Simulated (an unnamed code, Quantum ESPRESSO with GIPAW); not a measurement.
# CH₅NO₂: the ¹⁷O central transition at 7.05 and 14.1 T

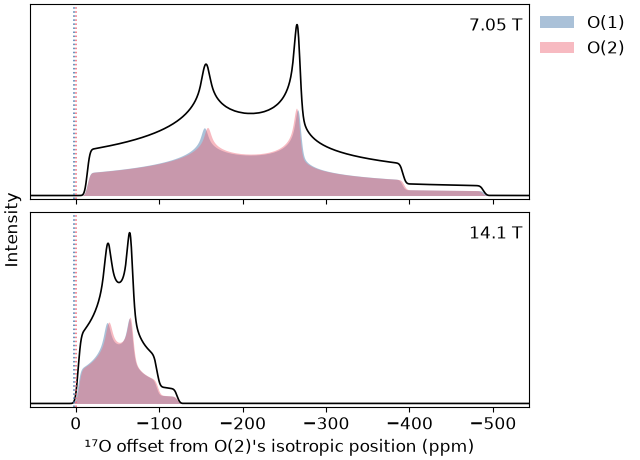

CH₅NO₂ in the monoclinic space group Pc. GIPAW with PBEsol, as programmed for Quantum ESPRESSO, gave the shielding tensors, after the atoms had been relaxed in the given cell. The field gradients at the nuclei come from a PBEsol calculation by the unnamed code on the same atoms. ¹⁷O has spin 5/2. Drawn is its central transition under fast spinning, to second order in the quadrupolar coupling, with 6.1 ppm of broadening; dotted lines mark the isotropic shifts.

| site | neighbours | atoms in the computed cell | offset (ppm) | C_Q (MHz) | η |
| --- | --- | --- | --- | --- | --- |
| O(1) | one C at 1.27 Å | 2 | 1.6 | 7.21 | 0.52 |
| O(2) | one C at 1.27 Å | 2 | 0.0 | 7.16 | 0.54 |

Each site gives one such line: its steps and horns come from crystallites in all orientations, not from several sites. The second-order effect pulls the line to the right of its isotropic position, the centre of gravity of O(1) by 205.2 ppm at 7.05 T and by 51.3 ppm at 14.1 T. In ppm it falls with the square of the field, so the line also narrows by the same factor, 4.0. The structure is taken as given: this run doesn't tell whether it is the form that the compound takes at room conditions.

Measured cost of this study's runs, whether or not they are used above (PBEsol, H5CNO2, 18 atoms), on shared hosts:

| program | run | k-mesh | cutoff | hardware | wall time |
| --- | --- | --- | --- | --- | --- |
| unnamed code | SCF and fields at the nuclei | 5×4×2 | 420 eV | 4 threads of Arm Neoverse V1 | 3 s |

Each time is that of one step. Some steps read the files of earlier runs, which need not all be listed here.

[This study's Quantum ESPRESSO runs used a patched development version (8.0dev).]
